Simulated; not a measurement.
## Cost against accuracy in the optics of CdS (Greenockite)

Settings are changed, step by step, from a base run on CdS (Greenockite). The cell comes from an older database entry, whose edges can differ from later determinations, mostly by under a per cent.

Method: DFT, PBE, plane-wave PAW, default files, scalar-relativistic, independent-particle optical response without local fields.

The database entry behind the starting cell differs from later determinations by our own check (about 0.35 % long), so it need not match the best structure at ambient conditions.

**1. The starting structure**

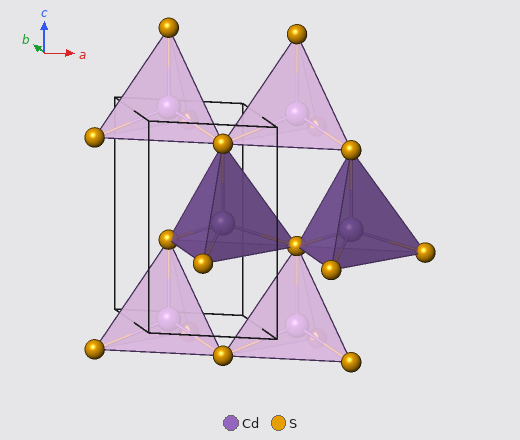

Start, viewed slightly off an axis; cadmium purple, sulfur orange. 2×1×1 cells are drawn. Some periodic images of atoms are drawn too.

**2. Spectrum**

The spectrum is a sum over vertical transitions between filled and empty bands at the fixed density, so many empty bands are needed.

input.yaml

```yaml
crystal:
  lattice:
    - [4.15, 0.0, 0.0]
    - [-2.075, 3.5940054257, 0.0]
    - [0.0, 0.0, 6.737]
  atoms:
    - { symbol: Cd, position: [0.6666666667, 0.3333333333, 0.5] }
    - { symbol: Cd, position: [0.3333333333, 0.6666666667, 0.0] }
    - { symbol: S, position: [0.6666666667, 0.3333333333, 0.875] }
    - { symbol: S, position: [0.3333333333, 0.6666666667, 0.375] }
kpoints:
  mp_grid: { grid: [7, 7, 4] }
scf:
  occupations: { method: fixed }
hamiltonian:
  xc: pbe
  pseudopotentials: { kind: paw }
output:
  optics:
    e_range: [0, 14]
    de: 0.05
    sigma: 0.1
    nscf_kmesh: { grid: [6, 6, 4] }
    bands: { spectra_wanted_up_to: 14 }
```

Launch:

```bash
$ dft run input.yaml --threads 4 --pin off --max-ram 8192MiB --backend cpu --events-out ev --progress --plain --runs-dir out
```

Numbers of over 12 decimals in the logs are rounded to 6 here.

Output:

```text
[...]
Crystal: 4 atoms, lattice volume = 100.483 Å³
Basis set: ecut = 420 eV, 1973 PW (Γ)
Bands: 32, of which v1, the nominal top of the filled ones, is band 26 counted from 1 (25 counted from 0)
[...]
Space group: P63mc (ITA 186), of the structure as read, at distance tolerance 4.6e-5 Å
k-points: 24 of 196 (time reversal used)
[...]
preconditioner: auto → Resta (q_TF=auto, 2.445 Å⁻¹)  ε∞=4.7  [insulator: Δε(μ)=1.190 eV  Ē_g=11.629 eV  n_scr=22 (ndim 8)  ℏωp=22.2 eV  f_vac=0.131  ε∞_Penn≈4.7]
[...]
SCF 1 converged in 9 iterations: F = -18315.637870 eV  dr2 = 2.06e-12
[...]
SCF converged after 9 iterations
Free energy (F): -18315.637870 eV
[...]
Fermi energy:    6.731692 eV
[...]
(head of the table of spectra)
# eps_inf(xx yy zz) = 6.374720 6.374720 6.439184
# eps_inf_bands = all
# eps_inf_summed_bands(xx yy zz) = 6.224363 6.224363 6.288171
# eps_inf_completed(xx yy zz) = 6.374720 6.374720 6.439184
# k_sum = mesh_cells
# eps2_relative_error = 0.0008
# eps_inf_relative_error = 0.0038
# f_sum_n_eff(xx yy zz) = 21.025111 21.025111 21.005115 of n_electrons = 52.000000
# f_sum_n_eff_momentum_only(xx yy zz) = 19.629721 19.629721 19.641595
# n_bands = 57
# n_bands_set_by = photon_energy
# valid_up_to_ev = 22.770172
# evaluated_top_ev = 126.400000
# all_electron_strengths = true
# band_completion = completed
# lanczos_steps = 8
# wanted_up_to_ev = 14.000000
# change_inside_cells = 0.0013 (estimated)
```

The job ended after 42 s (4 threads of Arm Neoverse V2, shared host; peak memory 0.92 GiB).

Read-outs, printed or worked out from the files:

* electronic dielectric constant ε∞, mean over x, y and z (by symmetry where fewer were run): 6.396
* absorption onset, first axis (α over 10⁴ cm⁻¹, or the direct gap if that lies higher): 1.236 eV
* main peak of Im epsilon, first axis: 6.691 eV
* photocurrent from vertical transitions in a film 500 nm thick on a perfect mirror (two passes), AM1.5G, no front reflection, all carriers collected: 37.83 mA/cm²
* least direct gap on the mesh: 1.196 eV
* bands summed: 57
* spectra valid up to: 22.77 eV
* program's estimate of the k-sum error in Im epsilon: 0.08 %
* electrons in the f-sum: 21.03

The Im ε has structure finer than the step of the table below, so its rows give means over 1 eV, whole bins alone (the curve runs from 0 to 14 eV). Peaks (eV: height): E ∥ x or y 5.7: 7.53, 6.7: 10.00, 7.8: 8.39; E ∥ z 4.5: 9.22, 6.7: 10.5, 7.8: 8.61.

The Im ε by photon energy; means over each step:

| photon energy (eV) | E ∥ x or y | E ∥ z |
| --- | --- | --- |
| 1 | 0.257 | 0.222 |
| 2 | 1.44 | 1.54 |
| 3 | 2.01 | 2.06 |
| 4 | 5.04 | 4.83 |
| 5 | 6.10 | 7.75 |
| 6 | 6.51 | 5.40 |
| 7 | 7.68 | 7.46 |
| 8 | 6.05 | 6.23 |
| 9 | 2.80 | 2.64 |
| 10 | 1.85 | 2.11 |
| 11 | 1.69 | 1.56 |
| 12 | 1.06 | 1.02 |
| 13 | 0.980 | 0.996 |

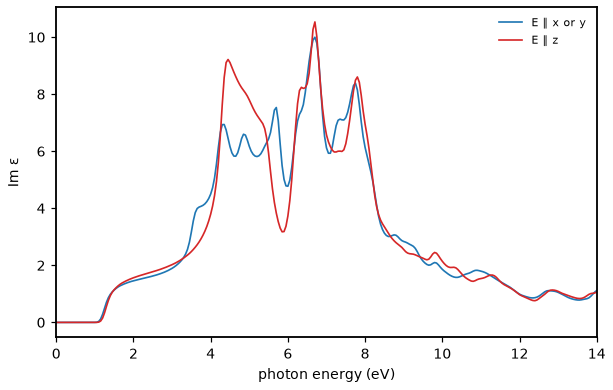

Im ε against photon energy.

**3. Scissors of 0.4 eV**

The gap is opened by hand; the transitions move up and the static response falls.

Edit input.yaml of step 2 so:

```diff
@@ -22,2 +22,3 @@
     sigma: 0.1
+    scissors: 0.4
     nscf_kmesh: { grid: [6, 6, 4] }
```

Output:

```text
[...]
Crystal: 4 atoms, lattice volume = 100.483 Å³
Basis set: ecut = 420 eV, 1973 PW (Γ)
Bands: 32, of which v1, the nominal top of the filled ones, is band 26 counted from 1 (25 counted from 0)
[...]
k-points: 24 of 196 (time reversal used)
[...]
SCF 1 converged in 9 iterations: F = -18315.637870 eV  dr2 = 2.06e-12
[...]
SCF converged after 9 iterations
Free energy (F): -18315.637870 eV
[...]
Fermi energy:    6.731692 eV
[...]
(head of the table of spectra)
# eps_inf(xx yy zz) = 5.957541 5.957541 6.016395
# eps_inf_bands = all
# eps_inf_summed_bands(xx yy zz) = 5.805158 5.805158 5.863578
# eps_inf_completed(xx yy zz) = 5.957541 5.957541 6.016395
# k_sum = mesh_cells
# eps2_relative_error = 0.0008
# eps_inf_relative_error = 0.0038
# f_sum_n_eff(xx yy zz) = 20.803039 20.803039 20.778910 of n_electrons = 52.000000
# f_sum_n_eff_momentum_only(xx yy zz) = 19.478197 19.478197 19.496425
# n_bands = 56
# n_bands_set_by = photon_energy
# valid_up_to_ev = 22.548468
# evaluated_top_ev = 126.100000
# all_electron_strengths = true
# band_completion = completed
# lanczos_steps = 8
# wanted_up_to_ev = 14.000000
# change_inside_cells = 0.0013 (estimated)
```

It took 43 s on 4 threads; peak memory 0.92 GiB.

Read-outs, printed or worked out from the files:

```
electronic dielectric constant ε∞, mean over x, y and z (by symmetry where fewer were run)                                                          : 5.977
absorption onset, first axis (α over 10⁴ cm⁻¹, or the direct gap if that lies higher)                                                               : 1.611 eV
main peak of Im epsilon, first axis                                                                                                                 : 7.091 eV
photocurrent from vertical transitions in a film 500 nm thick on a perfect mirror (two passes), AM1.5G, no front reflection, all carriers collected : 24.56 mA/cm²
least direct gap on the mesh                                                                                                                        : 1.596 eV
bands summed                                                                                                                                        : 56
spectra valid up to                                                                                                                                 : 22.55 eV
electrons in the f-sum                                                                                                                              : 20.80
```

The Im ε, E ∥ x or y has structure finer than the step of the table below, so its rows give means over 0.5 eV, whole bins alone (the curve runs from 0 to 14 eV). Peaks (eV: height): base run 5.70: 7.53, 6.70: 10.00, 7.75: 8.39; scissors of 0.4 eV 6.10: 7.53, 7.10: 10.00, 8.15: 8.39.

The runs together, line E ∥ x or y. The Im ε, E ∥ x or y by photon energy; means over each step:

| photon energy (eV) | base run | scissors of 0.4 eV |
| --- | --- | --- |
| 0.5 | 0 | 0 |
| 1.0 | 0.0696 | 0 |
| 1.5 | 1.07 | 0.208 |
| 2.0 | 1.45 | 1.21 |
| 2.5 | 1.63 | 1.49 |
| 3.0 | 1.92 | 1.67 |
| 3.5 | 3.18 | 2.02 |
| 4.0 | 4.82 | 3.55 |
| 4.5 | 6.32 | 5.37 |
| 5.0 | 6.17 | 6.23 |
| 5.5 | 6.60 | 6.07 |
| 6.0 | 5.65 | 6.67 |
| 6.5 | 8.61 | 5.84 |
| 7.0 | 7.02 | 8.97 |
| 7.5 | 7.46 | 6.61 |
| 8.0 | 6.36 | 7.67 |
| 8.5 | 3.36 | 5.56 |
| 9.0 | 2.86 | 3.14 |
| 9.5 | 2.23 | 2.77 |
| 10.0 | 1.87 | 2.13 |
| 10.5 | 1.65 | 1.78 |
| 11.0 | 1.77 | 1.69 |
| 11.5 | 1.43 | 1.73 |
| 12.0 | 1.02 | 1.35 |
| 12.5 | 0.954 | 0.953 |
| 13.0 | 1.03 | 1.00 |
| 13.5 | 0.814 | 0.980 |

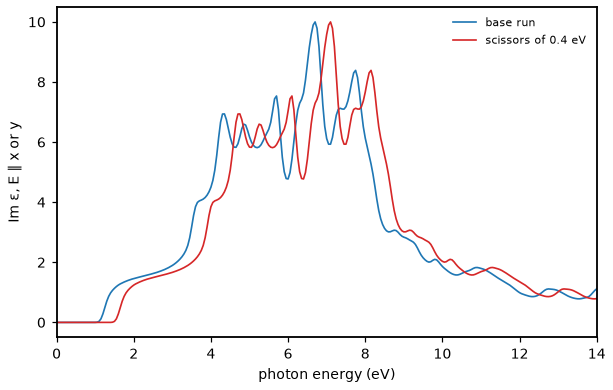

Im ε, E ∥ x or y, plotted against photon energy.

ε∞ goes from 6.40 to 5.98, the least direct gap goes from 1.20 to 1.60 eV, the onset goes from 1.24 to 1.61 eV and the main peak goes from 6.69 to 7.09 eV, at about the same cost.

**4. Scissors of 0.8 eV**

Edit input.yaml of step 3 so:

```diff
@@ -22,3 +22,3 @@
     sigma: 0.1
-    scissors: 0.4
+    scissors: 0.8
     nscf_kmesh: { grid: [6, 6, 4] }
```

Output:

```text
[...]
Crystal: 4 atoms, lattice volume = 100.483 Å³
Basis set: ecut = 420 eV, 1973 PW (Γ)
Bands: 32, of which v1, the nominal top of the filled ones, is band 26 counted from 1 (25 counted from 0)
[...]
k-points: 24 of 196 (time reversal used)
[...]
SCF 1 converged in 9 iterations: F = -18315.637870 eV  dr2 = 2.06e-12
[...]
SCF converged after 9 iterations
Free energy (F): -18315.637870 eV
[...]
Fermi energy:    6.731692 eV
[...]
(head of the table of spectra)
# eps_inf(xx yy zz) = 5.616873 5.616873 5.670913
# eps_inf_bands = all
# eps_inf_summed_bands(xx yy zz) = 5.462782 5.462782 5.516176
# eps_inf_completed(xx yy zz) = 5.616873 5.616873 5.670913
# k_sum = mesh_cells
# eps2_relative_error = 0.0008
# eps_inf_relative_error = 0.0038
# f_sum_n_eff(xx yy zz) = 20.582015 20.582015 20.549765 of n_electrons = 52.000000
# f_sum_n_eff_momentum_only(xx yy zz) = 19.322375 19.322375 19.329233
# n_bands = 55
# n_bands_set_by = photon_energy
# valid_up_to_ev = 22.382075
# evaluated_top_ev = 126.500000
# all_electron_strengths = true
# band_completion = completed
# lanczos_steps = 8
# wanted_up_to_ev = 14.000000
# change_inside_cells = 0.0011 (estimated)
```

Elapsed: 42 s, on 4 threads; peak memory 0.91 GiB; 2.7 min of CPU time.

Numbers from this step:

| Quantity | Value |
| --- | --- |
| electronic dielectric constant ε∞, mean over x, y and z (by symmetry where fewer were run) | 5.635 |
| absorption onset, first axis (α over 10⁴ cm⁻¹, or the direct gap if that lies higher) | 1.996 eV |
| main peak of Im epsilon, first axis | 7.491 eV |
| photocurrent from vertical transitions in a film 500 nm thick on a perfect mirror (two passes), AM1.5G, no front reflection, all carriers collected | 14.19 mA/cm² |
| least direct gap on the mesh | 1.996 eV |
| bands summed | 55 |
| spectra valid up to | 22.38 eV |
| electrons in the f-sum | 20.58 |

The Im ε, E ∥ x or y has structure finer than the step of the table below, so its rows give means over 0.5 eV, whole bins alone (the curve runs from 0 to 14 eV). Peaks (eV: height): base run 5.70: 7.53, 6.70: 10.00, 7.75: 8.39; scissors of 0.8 eV 6.50: 7.53, 7.50: 10.00, 8.55: 8.39.

The runs together, line E ∥ x or y. Table of Im ε, E ∥ x or y by photon energy; means over each step:

| photon energy (eV) | base run | scissors of 0.8 eV |
| --- | --- | --- |
| 0.5 | 0 | 0 |
| 1.0 | 0.0696 | 0 |
| 1.5 | 1.07 | 0 |
| 2.0 | 1.45 | 0.403 |
| 2.5 | 1.63 | 1.30 |
| 3.0 | 1.92 | 1.53 |
| 3.5 | 3.18 | 1.72 |
| 4.0 | 4.82 | 2.17 |
| 4.5 | 6.32 | 3.88 |
| 5.0 | 6.17 | 5.87 |
| 5.5 | 6.60 | 6.19 |
| 6.0 | 5.65 | 6.00 |
| 6.5 | 8.61 | 6.45 |
| 7.0 | 7.02 | 6.37 |
| 7.5 | 7.46 | 8.90 |
| 8.0 | 6.36 | 6.57 |
| 8.5 | 3.36 | 7.65 |
| 9.0 | 2.86 | 4.84 |
| 9.5 | 2.23 | 3.04 |
| 10.0 | 1.87 | 2.65 |
| 10.5 | 1.65 | 2.06 |
| 11.0 | 1.77 | 1.69 |
| 11.5 | 1.43 | 1.73 |
| 12.0 | 1.02 | 1.67 |
| 12.5 | 0.954 | 1.27 |
| 13.0 | 1.03 | 0.910 |
| 13.5 | 0.814 | 1.05 |

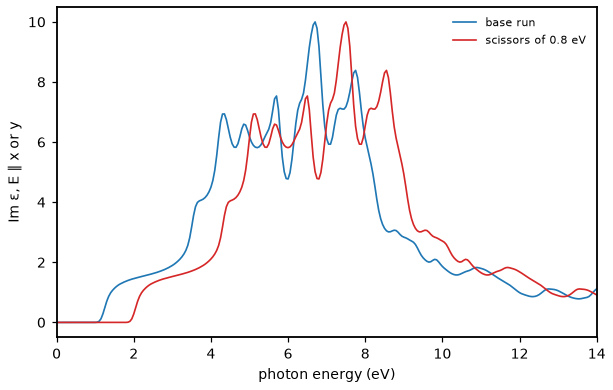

Im ε, E ∥ x or y against photon energy.

ε∞ goes from 6.40 to 5.63, the least direct gap goes from 1.20 to 2.00 eV, the onset goes from 1.24 to 2.00 eV and the main peak goes from 6.69 to 7.49 eV, at about the same cost.

**5. Scissors of 1.2 eV**

Edit input.yaml of step 4 so:

```diff
@@ -22,3 +22,3 @@
     sigma: 0.1
-    scissors: 0.8
+    scissors: 1.2
     nscf_kmesh: { grid: [6, 6, 4] }
```

Output:

```text
[...]
Crystal: 4 atoms, lattice volume = 100.483 Å³
Basis set: ecut = 420 eV, 1973 PW (Γ)
Bands: 32, of which v1, the nominal top of the filled ones, is band 26 counted from 1 (25 counted from 0)
[...]
k-points: 24 of 196 (time reversal used)
[...]
SCF 1 converged in 9 iterations: F = -18315.637870 eV  dr2 = 2.06e-12
[...]
SCF converged after 9 iterations
Free energy (F): -18315.637870 eV
[...]
Fermi energy:    6.731692 eV
[...]
(head of the table of spectra)
# eps_inf(xx yy zz) = 5.330443 5.330443 5.380074
# eps_inf_bands = all
# eps_inf_summed_bands(xx yy zz) = 5.173891 5.173891 5.223149
# eps_inf_completed(xx yy zz) = 5.330443 5.330443 5.380074
# k_sum = mesh_cells
# eps2_relative_error = 0.0008
# eps_inf_relative_error = 0.0039
# f_sum_n_eff(xx yy zz) = 20.340341 20.340341 20.318908 of n_electrons = 52.000000
# f_sum_n_eff_momentum_only(xx yy zz) = 19.160513 19.160513 19.166194
# n_bands = 54
# n_bands_set_by = photon_energy
# valid_up_to_ev = 22.222601
# evaluated_top_ev = 126.200000
# all_electron_strengths = true
# band_completion = completed
# lanczos_steps = 8
# wanted_up_to_ev = 14.000000
# change_inside_cells = 0.0010 (estimated)
```

Wall time 39 s (4 threads); peak memory 0.9 GiB; 2.6 min of CPU time.

Numbers from this step:

```
electronic dielectric constant ε∞, mean over x, y and z (by symmetry where fewer were run)                                                          : 5.347
absorption onset, first axis (α over 10⁴ cm⁻¹, or the direct gap if that lies higher)                                                               : 2.396 eV
main peak of Im epsilon, first axis                                                                                                                 : 7.891 eV
photocurrent from vertical transitions in a film 500 nm thick on a perfect mirror (two passes), AM1.5G, no front reflection, all carriers collected : 7.364 mA/cm²
least direct gap on the mesh                                                                                                                        : 2.396 eV
bands summed                                                                                                                                        : 54
spectra valid up to                                                                                                                                 : 22.22 eV
electrons in the f-sum                                                                                                                              : 20.34
```

The Im ε, E ∥ x or y has structure finer than the step of the table below, so its rows give means over 0.5 eV, whole bins alone (the curve runs from 0 to 14 eV). Peaks (eV: height): base run 5.70: 7.53, 6.70: 10.00, 7.75: 8.39; scissors of 1.2 eV 6.90: 7.53, 7.90: 10.00, 8.95: 8.39.

The runs together, line E ∥ x or y. Im ε, E ∥ x or y against photon energy; means over each step:

| photon energy (eV) | base run | scissors of 1.2 eV |
| --- | --- | --- |
| 0.5 | 0 | 0 |
| 1.0 | 0.0696 | 0 |
| 1.5 | 1.07 | 0 |
| 2.0 | 1.45 | 4.5e-4 |
| 2.5 | 1.63 | 0.629 |
| 3.0 | 1.92 | 1.36 |
| 3.5 | 3.18 | 1.56 |
| 4.0 | 4.82 | 1.77 |
| 4.5 | 6.32 | 2.43 |
| 5.0 | 6.17 | 4.14 |
| 5.5 | 6.60 | 6.20 |
| 6.0 | 5.65 | 6.19 |
| 6.5 | 8.61 | 6.06 |
| 7.0 | 7.02 | 6.12 |
| 7.5 | 7.46 | 7.12 |
| 8.0 | 6.36 | 8.41 |
| 8.5 | 3.36 | 6.78 |
| 9.0 | 2.86 | 7.44 |
| 9.5 | 2.23 | 4.24 |
| 10.0 | 1.87 | 2.98 |
| 10.5 | 1.65 | 2.52 |
| 11.0 | 1.77 | 2.01 |
| 11.5 | 1.43 | 1.64 |
| 12.0 | 1.02 | 1.77 |
| 12.5 | 0.954 | 1.59 |
| 13.0 | 1.03 | 1.18 |
| 13.5 | 0.814 | 0.896 |

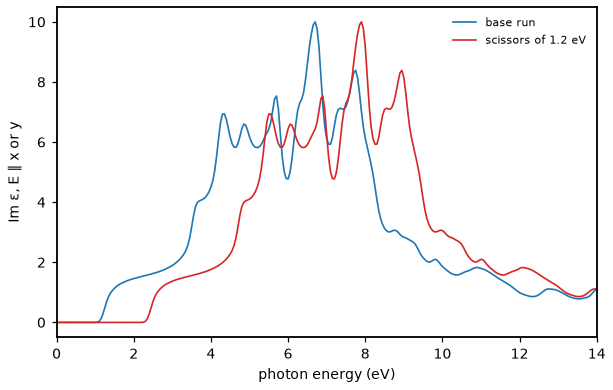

Im ε, E ∥ x or y, plotted against photon energy.

ε∞ goes from 6.40 to 5.35, the least direct gap goes from 1.20 to 2.40 eV, the onset goes from 1.24 to 2.40 eV and the main peak goes from 6.69 to 7.89 eV, at about the same cost.

**6. Scissors of 1.6 eV**

Edit input.yaml of step 5 so:

```diff
@@ -22,3 +22,3 @@
     sigma: 0.1
-    scissors: 1.2
+    scissors: 1.6
     nscf_kmesh: { grid: [6, 6, 4] }
```

Output:

```text
[...]
Crystal: 4 atoms, lattice volume = 100.483 Å³
Basis set: ecut = 420 eV, 1973 PW (Γ)
Bands: 32, of which v1, the nominal top of the filled ones, is band 26 counted from 1 (25 counted from 0)
[...]
k-points: 24 of 196 (time reversal used)
[...]
SCF 1 converged in 9 iterations: F = -18315.637870 eV  dr2 = 2.06e-12
[...]
SCF converged after 9 iterations
Free energy (F): -18315.637870 eV
[...]
Fermi energy:    6.731692 eV
[...]
(head of the table of spectra)
# eps_inf(xx yy zz) = 5.083875 5.083875 5.129684
# eps_inf_bands = all
# eps_inf_summed_bands(xx yy zz) = 4.925512 4.925512 4.970864
# eps_inf_completed(xx yy zz) = 5.083875 5.083875 5.129684
# k_sum = mesh_cells
# eps2_relative_error = 0.0008
# eps_inf_relative_error = 0.0039
# f_sum_n_eff(xx yy zz) = 20.127871 20.127871 20.101869 of n_electrons = 52.000000
# f_sum_n_eff_momentum_only(xx yy zz) = 19.006646 19.006646 18.999614
# n_bands = 53
# n_bands_set_by = photon_energy
# valid_up_to_ev = 22.157685
# evaluated_top_ev = 125.950000
# all_electron_strengths = true
# band_completion = completed
# lanczos_steps = 8
# wanted_up_to_ev = 14.000000
# change_inside_cells = 0.0010 (estimated)
```

Elapsed: 40 s, on 4 threads; peak memory 0.89 GiB; 2.6 min of CPU time.

This step gave:

- electronic dielectric constant ε∞, mean over x, y and z (by symmetry where fewer were run): 5.099
- absorption onset, first axis (α over 10⁴ cm⁻¹, or the direct gap if that lies higher): 2.796 eV
- main peak of Im epsilon, first axis: 8.291 eV
- photocurrent from vertical transitions in a film 500 nm thick on a perfect mirror (two passes), AM1.5G, no front reflection, all carriers collected: 3.063 mA/cm²
- least direct gap on the mesh: 2.796 eV
- bands summed: 53
- spectra valid up to: 22.16 eV
- electrons in the f-sum: 20.13

The Im ε, E ∥ x or y has structure finer than the step of the table below, so its rows give means over 1 eV, whole bins alone (the curve runs from 0 to 14 eV). Peaks (eV: height): base run 5.7: 7.53, 6.7: 10.00, 7.8: 8.39; scissors of 1.6 eV 7.3: 7.53, 8.3: 10.00, 9.3: 8.39.

The runs together, line E ∥ x or y. Im ε, E ∥ x or y against photon energy; means over each step:

| photon energy (eV) | base run | scissors of 1.6 eV |
| --- | --- | --- |
| 1 | 0.257 | 0 |
| 2 | 1.44 | 0 |
| 3 | 2.01 | 0.777 |
| 4 | 5.04 | 1.60 |
| 5 | 6.10 | 2.90 |
| 6 | 6.51 | 5.92 |
| 7 | 7.68 | 6.31 |
| 8 | 6.05 | 7.53 |
| 9 | 2.80 | 7.12 |
| 10 | 1.85 | 4.13 |
| 11 | 1.69 | 2.41 |
| 12 | 1.06 | 1.72 |
| 13 | 0.980 | 1.51 |

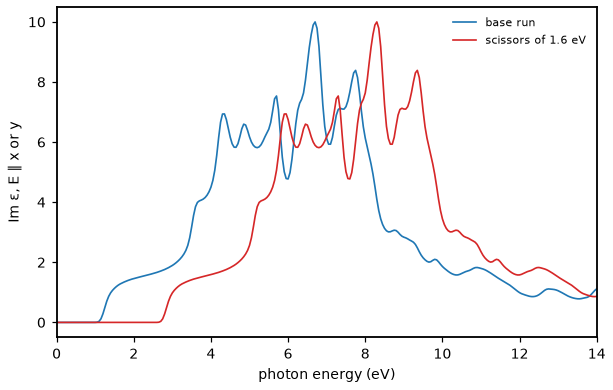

Im ε, E ∥ x or y against photon energy.

ε∞ goes from 6.40 to 5.10, the least direct gap goes from 1.20 to 2.80 eV, the onset goes from 1.24 to 2.80 eV and the main peak goes from 6.69 to 8.29 eV, at about the same cost.

[end of part 1 of 2]

[Logs are printed without paths, hosts, clocks, repeated set-up lines and the standing remarks that a program may print on its own settings, such as how far it seeks lower states.]

[Hosts, paths, dates, database ids (printed as entryN), source tags and the programs' standing remarks are cut or masked in the printed files.]
